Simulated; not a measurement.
# Co_B in BP (F-43m), charge +1

One charge state (+1) of a substitutional impurity in BP (F-43m), run in a cell of 54 host atoms with 1 B taken out and 1 Co put in.

Calculated with an electronic-structure code; plane-wave PAW DFT, r2SCAN; relaxation and single points of a defect supercell at fixed charge in a uniform background.

## (1) The structure

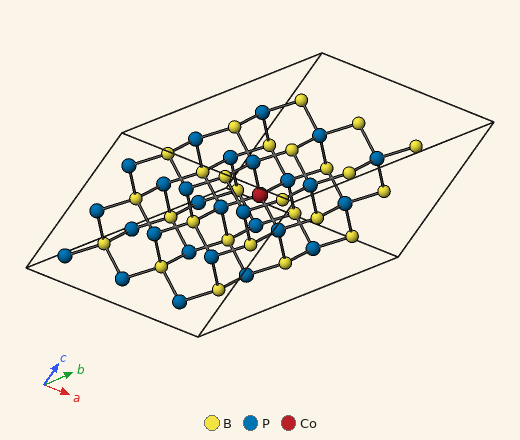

Start, viewed from a free direction; boron yellow, phosphorus blue, cobalt red.

The cell holds 54 atoms: 26 B, 27 P and 1 Co. Cell: a = 9.623 Å, b = 9.623 Å, c = 9.623 Å, α = 60.0°, β = 60.0°, γ = 60.0°. It derives from BP (space group F-43m). Nearest the centre at fractional (0.667, 0.333, 0.667): Co47 at 0.00 Å, P22 at 1.96 Å, P40 at 1.96 Å, P24 at 1.96 Å, P28 at 1.96 Å, B41 at 3.21 Å, B35 at 3.21 Å, B29 at 3.21 Å. The cell carries charge +1.

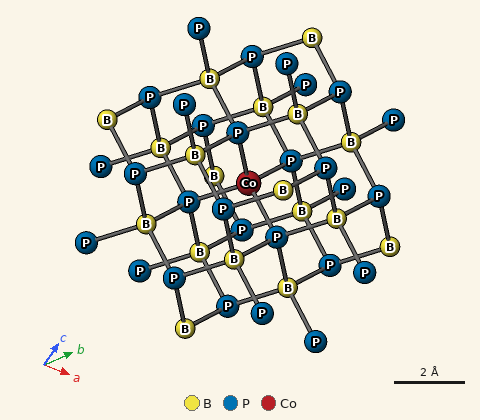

The atoms within 5 Å of the centre.

Screening for the image-charge correction: ε∞ = 9.31, ε0 = 9.42, computed on the host (DFPT, PBEsol, on the r2SCAN cell), and a cell off the functional's own equilibrium shifts the ionic part.

The cell's shortest repeat is 9.6 Å.

The total moment is held at 1 μB.

## (2) Relaxing the atoms, r2SCAN

Random displacements of about 0.05 Å break the site symmetry at the start, so that the relaxation can reach a distorted minimum if there is one. Forces are taken on a 2×2×2 shifted mesh. The cell holds 1 electron fewer than the neutral one, with a uniform background that keeps it neutral on the whole. The electron count is odd, so at least one spin is unpaired; this run locks the moment at 1 μB.

Contents of qp1_M1.relax/input.yaml:

```yaml
crystal:
  lattice:
    - [0.0, 6.80455623, 6.80455623]
    - [6.80455623, 0.0, 6.80455623]
    - [6.80455623, 6.80455623, 0.0]
  atoms:
    - { symbol: B, position: [0.0, 0.0, 0.0] }
    - { symbol: P, position: [0.25, 0.25, 0.25] }
    - { symbol: B, position: [0.0, 0.0, 0.33333333] }
    - { symbol: P, position: [0.25, 0.25, 0.58333333] }
    - { symbol: B, position: [0.0, 0.0, 0.66666667] }
    - { symbol: P, position: [0.25, 0.25, 0.91666667] }
    - { symbol: B, position: [0.0, 0.33333333, 0.0] }
    - { symbol: P, position: [0.25, 0.58333333, 0.25] }
    - { symbol: B, position: [0.0, 0.33333333, 0.33333333] }
    - { symbol: P, position: [0.25, 0.58333333, 0.58333333] }
    - { symbol: B, position: [0.0, 0.33333333, 0.66666667] }
    - { symbol: P, position: [0.25, 0.58333333, 0.91666667] }
    - { symbol: B, position: [0.0, 0.66666667, 0.0] }
    - { symbol: P, position: [0.25, 0.91666667, 0.25] }
    - { symbol: B, position: [0.0, 0.66666667, 0.33333333] }
    - { symbol: P, position: [0.25, 0.91666667, 0.58333333] }
    - { symbol: B, position: [0.0, 0.66666667, 0.66666667] }
    - { symbol: P, position: [0.25, 0.91666667, 0.91666667] }
    - { symbol: B, position: [0.33333333, 0.0, 0.0] }
    - { symbol: P, position: [0.58333333, 0.25, 0.25] }
    - { symbol: B, position: [0.33333333, 0.0, 0.33333333] }
    - { symbol: P, position: [0.58333333, 0.25, 0.58333333] }
    - { symbol: B, position: [0.33333333, 0.0, 0.66666667] }
    - { symbol: P, position: [0.58333333, 0.25, 0.91666667] }
    - { symbol: B, position: [0.33333333, 0.33333333, 0.0] }
    - { symbol: P, position: [0.58333333, 0.58333333, 0.25] }
    - { symbol: B, position: [0.33333333, 0.33333333, 0.33333333] }
    - { symbol: P, position: [0.58333333, 0.58333333, 0.58333333] }
    - { symbol: B, position: [0.33333333, 0.33333333, 0.66666667] }
    - { symbol: P, position: [0.58333333, 0.58333333, 0.91666667] }
    - { symbol: B, position: [0.33333333, 0.66666667, 0.0] }
    - { symbol: P, position: [0.58333333, 0.91666667, 0.25] }
    - { symbol: B, position: [0.33333333, 0.66666667, 0.33333333] }
    - { symbol: P, position: [0.58333333, 0.91666667, 0.58333333] }
    - { symbol: B, position: [0.33333333, 0.66666667, 0.66666667] }
    - { symbol: P, position: [0.58333333, 0.91666667, 0.91666667] }
    - { symbol: B, position: [0.66666667, 0.0, 0.0] }
    - { symbol: P, position: [0.91666667, 0.25, 0.25] }
    - { symbol: B, position: [0.66666667, 0.0, 0.33333333] }
    - { symbol: P, position: [0.91666667, 0.25, 0.58333333] }
    - { symbol: B, position: [0.66666667, 0.0, 0.66666667] }
    - { symbol: P, position: [0.91666667, 0.25, 0.91666667] }
    - { symbol: B, position: [0.66666667, 0.33333333, 0.0] }
    - { symbol: P, position: [0.91666667, 0.58333333, 0.25] }
    - { symbol: B, position: [0.66666667, 0.33333333, 0.33333333] }
    - { symbol: P, position: [0.91666667, 0.58333333, 0.58333333] }
    - { symbol: Co, position: [0.66666667, 0.33333333, 0.66666667], spin: 1.0 }
    - { symbol: P, position: [0.91666667, 0.58333333, 0.91666667] }
    - { symbol: B, position: [0.66666667, 0.66666667, 0.0] }
    - { symbol: P, position: [0.91666667, 0.91666667, 0.25] }
    - { symbol: B, position: [0.66666667, 0.66666667, 0.33333333] }
    - { symbol: P, position: [0.91666667, 0.91666667, 0.58333333] }
    - { symbol: B, position: [0.66666667, 0.66666667, 0.66666667] }
    - { symbol: P, position: [0.91666667, 0.91666667, 0.91666667] }
  host:
    repeats: [3, 3, 3]
    atoms:
      - { symbol: B, position: [0.0, 0.0, 0.0] }
      - { symbol: P, position: [0.75, 0.75, 0.75] }
total_charge: 1
basis:
  ecutwfc: 500
  xc_grid: 2
hamiltonian:
  xc: r2scan
  pseudopotentials: { kind: paw, paw: { folder: soft_1 } }
kpoints:
  mp_grid: { grid: [2, 2, 2], shift: [0.5, 0.5, 0.5] }
magnetization:
  spin_polarized: true
  initial_magnetization: 1
  spin_locking: { lock_magnetization: hard }
scf:
  occupations: { method: fixed }
  max_iter: 80
output:
  forces: true
  charged_corrections:
    epsilon: 9.31
    static_epsilon: 9.42
    defect_position: [0.666667, 0.333333, 0.666667]
relax:
  f_tol: 0.02
  max_steps: 80
  random_displacement: { amplitude: 0.05, seed: 3929 }
checkpoint:
  write: "../qp1_M1.relax.run"
  compress: false
  write_wavefunctions: true
  write_every: 100000
```

On the command line:

```sh
$ dft run input.yaml --threads 4 --pin off --max-ram 7536MiB --backend cpu --events-out ev --progress --plain --runs-dir out
```

Numbers of over 12 decimals in the logs are rounded to 6 here.

What it wrote:

```text
[... repeated set-up lines and file paths are left out, and long positions are rounded to six places ...]
Warning: This run holds its total moment fixed (magnetization.spin_locking.lock_magnetization: hard) and mixes its density by anderson or broyden (scf.mixing.algorithm, typed or taken by auto). [...]
Engine: dft, aarch64-unknown-linux-gnu
Pseudopotentials: kind: paw
Pseudopotential: B, paw, valence charge 3, recommended cutoff 500 eV (meta_gga), soft_1/B.paw
Pseudopotential: P, paw, valence charge 5, recommended cutoff 500 eV (meta_gga), soft_1/P.paw
Pseudopotential: Co, paw, valence charge 17, recommended cutoff 500 eV (meta_gga), soft_1/Co.paw
Functional definition: r2SCAN
  parameter k0 = 0.174
  parameter k1 = 0.065
  parameter a1 = 4.9479
  exchange = r2scan_x(k0 = k0, k1 = k1, a1 = a1)
  correlation = r2scan_c
Crystal: 54 atoms, lattice volume = 630.129 Å³
Basis set: ecut = 500 eV, 16049 PW (Γ), exchange–correlation on 144×144×144 points (8 copies of the dense FFT grid, shifted against one another)
Bands: 169, of which v1, the nominal top of the filled ones, is band 115 counted from 1 (114 counted from 0)
Symmetry: 1 space group operations
k-points: 4 of 8 (time reversal used)
Non-local potential: B, projectors of the file, l = 0: 2, l = 1: 2, l = 2: 1
Non-local potential: P, projectors of the file, l = 0: 2, l = 1: 2, l = 2: 1
Non-local potential: Co, projectors of the file, l = 0: 3, l = 1: 2, l = 2: 3, l = 3: 1
PAW form: soft (Blöchl's): semilocal exchange-correlation on the pseudo side does not see the compensation charge
PAW frozen core: B, regenerated for the run's functional (the file was generated under x = pbe(κ = 0.804, μ = 0.219515), c = pbe(β = 0.066725))
PAW frozen core: P, regenerated for the run's functional (the file was generated under x = pbe(κ = 0.804, μ = 0.219515), c = pbe(β = 0.066725))
PAW frozen core: Co, regenerated for the run's functional (the file was generated under x = pbe(κ = 0.804, μ = 0.219515), c = pbe(β = 0.066725))
PAW one-centre angular grid: B, 302 points (default); XC on 223 of its mesh's 2233 points in the sphere
PAW one-centre angular grid: P, 302 points (default); XC on 160 Gauss nodes
PAW one-centre angular grid: Co, 590 points (default); XC on 160 Gauss nodes
Initial density: superposition of atomic densities (chi_scale 0.1, normalization cell)
Starting moments: Σ|m| = 1 μB on 1 of 54 sites
Initial wavefunctions: pseudopotential atomic-orbital guess
Functional: x = r2scan, c = r2scan; τ floored in thin density (d = 2e-4 eV/Å³)
SCF iter   1: F=—  HF=-29741.688241 eV  |F-HF|=—  |Δ(HF+E_count)|=         —  Δρ=5.88e-2 (↑4.59e-2 ↓5.88e-2)  dr2=7.13e1  dr2_τ=1.36e0  dr2_m=7.07e-1  M=1.000 μB ∫|m|=1.016 μB  β_m=1.20  ethr=3.10e-3  ⟨swp⟩=5.1  Hψ=4948  notcnv=0  defer=403
preconditioner: auto → Resta (q_TF=auto, 2.305 Å⁻¹)  ε∞=4.6  [insulator: Δε(μ)=0.127 eV  Ē_g=11.566 eV  n_scr=136 (ndim 8)  ℏωp=22.0 eV  f_vac=0.000  ε∞_Penn≈4.6]
spin=Collinear: Resta preconditioning applied to the charge; magnetization (m = ρ↑ − ρ↓) channel mixes plain (no charge-response kernel on spin).
SCF iter   2: F=—  HF=-29734.747006 eV  |F-HF|=—  |Δ(HF+E_count)|=    6.94e0  Δρ=4.85e-2 (↑3.87e-2 ↓4.85e-2)  dr2=4.18e1  dr2_τ=1.19e-1  dr2_m=2.71e-1  M=1.000 μB ∫|m|=1.123 μB  β_m=1.20  ethr=3.10e-3  ⟨swp⟩=5.1  Hψ=2509  notcnv=0  defer=417  κ⁻¹=1.0e0(r=1)
SCF iter   3: F=—  HF=-29732.566223 eV  |F-HF|=—  |Δ(HF+E_count)|=    2.18e0  Δρ=2.79e-2 (↑2.69e-2 ↓2.79e-2)  dr2=1.95e1  dr2_τ=3.45e-2  dr2_m=6.96e-3  M=1.000 μB ∫|m|=1.127 μB  β_m=1.20  ethr=3.10e-3  ⟨swp⟩=4.0  Hψ=2310  notcnv=0  defer=415  κ⁻¹=3.4e-2(r=2)
SCF iter   4: F=—  HF=-29730.211213 eV  |F-HF|=—  |Δ(HF+E_count)|=    2.36e0  Δρ=1.01e-2 (↑1.01e-2 ↓7.91e-3)  dr2=1.69e0  dr2_τ=6.70e-3  dr2_m=3.40e-2  M=1.000 μB ∫|m|=1.196 μB  β_m=1.20  ethr=3.10e-3  ⟨swp⟩=3.0  Hψ=2113  notcnv=0  defer=418  κ⁻¹=5.6e-3(r=3)
SCF iter   5: F=—  HF=-29730.211963 eV  |F-HF|=—  |Δ(HF+E_count)|=   7.51e-4  Δρ=4.51e-3 (↑4.42e-3 ↓4.51e-3)  dr2=5.23e-1  dr2_τ=1.42e-3  dr2_m=2.61e-3  M=1.000 μB ∫|m|=1.175 μB  β_m=1.20  ethr=7.36e-4  ⟨swp⟩=2.0  Hψ=1016  notcnv=0  defer=418  κ⁻¹=1.3e-3(r=4)
SCF iter   6: F=—  HF=-29730.209685 eV  |F-HF|=—  |Δ(HF+E_count)|=   2.28e-3  Δρ=1.42e-3 (↑1.35e-3 ↓1.42e-3)  dr2=4.52e-2  dr2_τ=2.90e-4  dr2_m=3.47e-4  M=1.000 μB ∫|m|=1.161 μB  β_m=1.20  ethr=2.28e-4  ⟨swp⟩=3.0  Hψ=1899  notcnv=0  defer=420  κ⁻¹=3.6e-4(r=5)
SCF iter   7: F=—  HF=-29730.216986 eV  |F-HF|=—  |Δ(HF+E_count)|=   7.30e-3  Δρ=9.91e-4 (↑8.42e-4 ↓9.91e-4)  dr2=1.64e-2  dr2_τ=1.95e-4  dr2_m=9.34e-5  M=1.000 μB ∫|m|=1.166 μB  β_m=1.20  ethr=1.97e-5  ⟨swp⟩=3.9  Hψ=2116  notcnv=0  defer=420  κ⁻¹=9.9e-6(r=6)
SCF iter   8: F=—  HF=-29730.219825 eV  |F-HF|=—  |Δ(HF+E_count)|=   2.84e-3  Δρ=5.02e-4 (↑2.84e-4 ↓5.02e-4)  dr2=2.60e-3  dr2_τ=2.93e-5  dr2_m=1.56e-4  M=1.000 μB ∫|m|=1.175 μB  β_m=1.20  ethr=7.16e-6  ⟨swp⟩=3.0  Hψ=1357  notcnv=0  defer=420  κ⁻¹=1.5e-6(r=7)
SCF iter   9: F=—  HF=-29730.220221 eV  |F-HF|=—  |Δ(HF+E_count)|=   3.95e-4  Δρ=1.25e-4 (↑1.20e-4 ↓1.25e-4)  dr2=4.45e-4  dr2_τ=1.76e-6  dr2_m=6.42e-7  M=1.000 μB ∫|m|=1.172 μB  β_m=1.20  ethr=1.14e-6  ⟨swp⟩=2.5  Hψ=2284  notcnv=0  defer=420  κ⁻¹=8.0e-7(r=8)
SCF iter  10: F=—  HF=-29730.220282 eV  |F-HF|=—  |Δ(HF+E_count)|=   6.14e-5  Δρ=6.16e-5 (↑6.16e-5 ↓3.59e-5)  dr2=6.75e-5  dr2_τ=2.87e-7  dr2_m=1.98e-6  M=1.000 μB ∫|m|=1.169 μB  β_m=1.20  ethr=1.94e-7  ⟨swp⟩=2.5  Hψ=1586  notcnv=0  defer=420  κ⁻¹=5.3e-7(r=8)
SCF iter  11: F=—  HF=-29730.220288 eV  |F-HF|=—  |Δ(HF+E_count)|=   5.71e-6  Δρ=2.27e-5 (↑2.10e-5 ↓2.27e-5)  dr2=1.19e-5  dr2_τ=1.25e-7  dr2_m=5.38e-8  M=1.000 μB ∫|m|=1.169 μB  β_m=1.20  ethr=2.95e-8  ⟨swp⟩=2.0  Hψ=1842  notcnv=0  defer=420  κ⁻¹=1.2e-7(r=8)
SCF iter  12: F=-29730.220283 eV  HF=-29730.220285 eV  |F-HF|=2.01e-6  |Δ(HF+E_count)|=   2.84e-6  Δρ=1.33e-5 (↑8.91e-6 ↓1.33e-5)  dr2=2.51e-6  dr2_τ=3.07e-8  dr2_m=5.09e-8  M=1.000 μB ∫|m|=1.170 μB  ethr=4.37e-9  ⟨swp⟩=4.5  Hψ=3615  notcnv=0
SCF 1 converged in 12 iterations: F = -29730.220283 eV  dr2 = 2.51e-6
  greatest PAW one-centre occupation: 1.001 electrons in one spin orbital (limit 2), on the Co atom at site 46 (counted from 0), in its partial waves of l = 1
relax step   1: F+E_penalty+E_count = -29730.22028312 eV  Δ(F+E_penalty+E_count) = +0.000e0 eV  max|allowed force component| = 2.882e0 eV/Å  Δτ_max = 0.0000 Å  (12 SCF iters, dr2 threshold 1.00e-5 eV, accepted)
[... the SCF cycles and remarks between the steps are left out from here to the last step ...]
[...]
SCF iter   3: F=—  HF=-29732.802799 eV  |F-HF|=—  |Δ(HF+E_count)|=   3.61e-5  Δρ=1.27e-4 (↑1.23e-4 ↓1.27e-4)  dr2=1.49e-4  dr2_τ=1.79e-6  dr2_m=1.46e-7  M=1.000 μB ∫|m|=1.339 μB  β_m=1.20  ethr=1.50e-7  ⟨swp⟩=2.0  Hψ=1429  notcnv=0  defer=419  κ⁻¹=4.9e-2(r=2)
SCF iter   4: F=—  HF=-29732.802859 eV  |F-HF|=—  |Δ(HF+E_count)|=   6.03e-5  Δρ=7.53e-5 (↑6.05e-5 ↓7.53e-5)  dr2=8.51e-5  dr2_τ=2.86e-7  dr2_m=6.74e-7  M=1.000 μB ∫|m|=1.338 μB  β_m=1.20  ethr=6.49e-8  ⟨swp⟩=2.0  Hψ=1880  notcnv=0  defer=419  κ⁻¹=4.5e-2(r=3)
SCF iter   5: F=—  HF=-29732.802660 eV  |F-HF|=—  |Δ(HF+E_count)|=   1.99e-4  Δρ=2.37e-5 (↑2.14e-5 ↓2.37e-5)  dr2=7.68e-6  dr2_τ=4.80e-8  dr2_m=9.55e-8  M=1.000 μB ∫|m|=1.339 μB  β_m=1.20  ethr=3.72e-8  ⟨swp⟩=2.0  Hψ=1236  notcnv=0  defer=419  κ⁻¹=1.9e-3(r=4)
SCF iter   6: F=—  HF=-29732.802662 eV  |F-HF|=—  |Δ(HF+E_count)|=   2.15e-6  Δρ=1.16e-5 (↑1.16e-5 ↓1.06e-5)  dr2=2.07e-6  dr2_τ=1.01e-8  dr2_m=4.19e-8  M=1.000 μB ∫|m|=1.339 μB  β_m=1.20  ethr=3.35e-9  ⟨swp⟩=2.0  Hψ=1873  notcnv=0  defer=419  κ⁻¹=9.5e-4(r=5)
SCF iter   7: F=—  HF=-29732.802663 eV  |F-HF|=—  |Δ(HF+E_count)|=   7.21e-7  Δρ=3.94e-6 (↑3.35e-6 ↓3.94e-6)  dr2=2.07e-7  dr2_τ=1.67e-9  dr2_m=1.14e-8  M=1.000 μB ∫|m|=1.339 μB  β_m=1.20  ethr=9.05e-10  ⟨swp⟩=2.0  Hψ=1872  notcnv=0  defer=419  κ⁻¹=1.5e-4(r=6)
SCF iter   8: F=-29732.802663 eV  HF=-29732.802663 eV  |F-HF|=3.77e-8  |Δ(HF+E_count)|=   1.10e-7  Δρ=2.19e-6 (↑2.19e-6 ↓2.06e-6)  dr2=6.53e-8  dr2_τ=6.20e-10  dr2_m=4.12e-10  M=1.000 μB ∫|m|=1.339 μB  ethr=4.37e-11  ⟨swp⟩=4.9  Hψ=4037  notcnv=0
SCF 5 converged in 8 iterations: F = -29732.802663 eV  dr2 = 6.53e-8
relax step   5: F+E_penalty+E_count = -29732.80266324 eV  Δ(F+E_penalty+E_count) = -8.889e-4 eV  max|allowed force component| = 6.444e-3 eV/Å  Δτ_max = 0.0088 Å  (8 SCF iters, accepted)
NSCF: frozen V_eff on 4 k-points
the band table was solved once a step of the walk had ended and its energy, with any forces and stress, was formed, with the checks that follow a solve (8126 applications of the Hamiltonian). They found nothing against the state; [...]
iter 1 solved again at ethr=2.85e-11 eV; its pass at ethr=3.10e-3 eV (dr2=6.53e-8 eV) is discarded
SCF iter   1: F=—  HF=-29732.802663 eV  |F-HF|=—  |Δ(HF+E_count)|=         —  Δρ=2.19e-6 (↑2.19e-6 ↓2.06e-6)  dr2=6.54e-8  dr2_τ=6.20e-10  dr2_m=4.13e-10  M=1.000 μB ∫|m|=1.339 μB  β_m=1.20  ethr=2.85e-11  ⟨swp⟩=1.0  Hψ=3776  notcnv=0
SCF iter   2: F=-29732.802663 eV  HF=-29732.802663 eV  |F-HF|=2.64e-8  |Δ(HF+E_count)|=   2.27e-8  Δρ=1.54e-6 (↑1.51e-6 ↓1.54e-6)  dr2=3.50e-8  dr2_τ=3.14e-10  dr2_m=5.16e-11  M=1.000 μB ∫|m|=1.339 μB  ethr=2.85e-11  ⟨swp⟩=3.0  Hψ=3216  notcnv=0
SCF 6 converged in 2 iterations: F = -29732.802663 eV  dr2 = 3.50e-8
NSCF: frozen V_eff on 4 k-points
the band table was solved once a step of the walk had ended and its energy, with any forces and stress, was formed, with the checks that follow a solve (5034 applications of the Hamiltonian). They found nothing against the state; [...]
SCF converged after 2 iterations
Stability not checked: this state was not tested for a lower state beside it, because the mixer in use, unlike msr1, does not test its closes by its own steps (another_mixer; see scf.mixing.algorithm and scf.lower_state_search)
Magnetization: 1.0000 μB (115.0000 up, 114.0000 down)
Absolute magnetization: 1.3424 μB (∫|ρ↑−ρ↓|, with the PAW one-centre terms)
Spin contamination: 0.0943 ħ² per cell (⟨S²⟩ above its minimum at these occupations)
Per-site moments (μB) at R_I (Å): [(-0.000191161, 0.808113), (-0.000177671, 0.808650), (-0.000138098, 0.808236), [... 51 left out ...]
Free energy (F): -29732.802663 eV
Harris-Foulkes:  -29732.802663 eV  (|F-HF|=2.64e-8)
Internal energy: -29732.802663 eV  (E = F + TS)
E sigma→0 (E₀):  -29732.802663 eV
Fermi energy:    9.750010 (↑ 9.750010, ↓ 8.948546) eV
--- Per-component energies (eV) ---
  E_band       = 114.974731
  E_kinetic    = 3495.291163
  E_local      = -6616.082077  (includes V_loc(G=0)·N_el)
  E_nonlocal   = 1482.638645
  E_hartree    = 2747.838590
  E_xc         = -2787.388151
  E_vxc        = -3019.275731  (∫ρ·V_xc dr)
  E_paw        = -18940.713039  (= ΣΔE_a)
  E_vpaw       = -864.023565  (= ΣTr[D̂ρ^β])
  E_aug_tail   = -0.000069  (compensation charges beyond the density's cutoff)
  E_vtau       = 140.746735  (kinetic-family band-sum trace: ∫τ·v_τ [+ j·A + Jᵃ·Aᵃ] dr)
  E_ewald      = -9111.160282
  E_core_change = -3.227444  (= ΣΔE_core)
  E_smearing   = -0.000000  (= −TS)
  E_closure    = -0.000000  (closes the sum)
  E_deformation_potential = 16.522320  (in the stress; not in F)
  Σ components = -29732.802663   (vs F -29732.802663, Δ=0.00e0)
--- Forces (eV/Å), atoms counted from 1 ---
  atom   1  B      0.00119899     0.00009586    -0.00105107
  atom   2  P      0.00135308     0.00194144     0.00093743
  [... 19 atoms left out ...]
  atom  22  P      0.00205507     0.00584605     0.00467408
  [... 1 atom left out ...]
  atom  24  P      0.00385661     0.00379473    -0.00273575
  atom  25  B     -0.00207293     0.00040610     0.00075412
  [... 2 atoms left out ...]
  atom  28  P      0.00584549    -0.00059241     0.00499907
  atom  29  B     -0.00043630    -0.00104765    -0.00234665
  [... 5 atoms left out ...]
  atom  35  B     -0.00146689     0.00207781    -0.00122719
  [... 4 atoms left out ...]
  atom  40  P      0.00109280    -0.00017787     0.00298833
  atom  41  B     -0.00166189    -0.00369296    -0.00108180
  [... 3 atoms left out ...]
  atom  45  B     -0.00071880     0.00104110    -0.00325893
  [... 1 atom left out ...]
  atom  47  Co    -0.00199339    -0.00491383    -0.00387285
  [... 7 atoms left out ...]
  max |Σ_I F_I| component: 2.79e-3 eV/Å
--- Charged-cell corrections in eV (Makov–Payne, q = +1.000 e, ε = 9.420) ---
  F (periodic)     = -29732.802663  (uncorrected; the corrections below are reported, never added to it)
  E_corr1          = +0.257494  (monopole, q²α_M/2εL)
  F Makov-Payne    = -29732.545169  (F + E_corr1; no measured alignment; for a localised charge, not one spread in a band: unchecked)
  no potential alignment in this run, which stands beside a crystal: run the host's input off dft write-host-input, and read the two finished runs by dft place-levels (neither reads a slab, a wire or a sheet, whose cell leaves a vacuum)
--- Band table (eV; the first three rows and the last of 8) ---
  k-point 0 ↑: bands = ["-89.7034", "-51.6195", "-51.6187", "-51.5967", [... 161 left out ...] "15.7547", "15.7547", "15.8118", "16.0682"]
  k-point 1 ↑: bands = ["-89.7034", "-51.6194", "-51.6187", "-51.5967", [... 161 left out ...] "15.7062", "15.8356", "15.8433", "16.0560"]
  [... further k-points left out ...]
--- Relaxed structure (5 steps of the walk, 5 accepted, 0 SCFs on fresh bases) ---
  F+E_penalty+E_count = -29732.80266324 eV   max|allowed force component| = 6.444e-3 eV/Å
  atoms:
    - { symbol: B, position: [0.000101, -0.000716, 0.000155] }
    - { symbol: P, position: [0.250558, 0.248836, 0.250602] }
    [... 19 atoms left out ...]
    - { symbol: P, position: [0.577757, 0.243932, 0.577839] }
    [... 1 atom left out ...]
    - { symbol: P, position: [0.576965, 0.243082, 0.934792] }
    - { symbol: B, position: [0.330283, 0.333711, 0.001130] }
    [... 2 atoms left out ...]
    - { symbol: P, position: [0.576965, 0.600829, 0.577021] }
    - { symbol: B, position: [0.330726, 0.333805, 0.667729] }
    [... 5 atoms left out ...]
    - { symbol: B, position: [0.330284, 0.667193, 0.667638] }
    [... 4 atoms left out ...]
    - { symbol: P, position: [0.934838, 0.243038, 0.577001] }
    - { symbol: B, position: [0.667667, -0.003136, 0.667750] }
    [... 3 atoms left out ...]
    - { symbol: B, position: [0.667663, 0.333825, 0.330773] }
    [... 1 atom left out ...]
    - { symbol: Co, position: [0.667183, 0.333174, 0.667141] }
    [... 7 atoms left out ...]
```

The job ended after 7 min (4 threads of Arm Neoverse V1, shared host; peak memory 3.7 GiB; 28 min of CPU time).

(Continued in part 2 of 2.)

[Logs are printed without paths, hosts, clocks, repeated set-up lines and the standing remarks that a program may print on its own settings, such as how far it seeks lower states.]

[Hosts, paths, dates, database ids (printed as entryN), source tags and the programs' standing remarks are cut or masked in the printed files.]

[A defect's name tells the site on which it was built; relaxed atoms can leave that site.]

[For some hosts the program warned that the k-mesh of the response run may be too coarse for force constants and the static dielectric constant; such warnings are not shown here.]
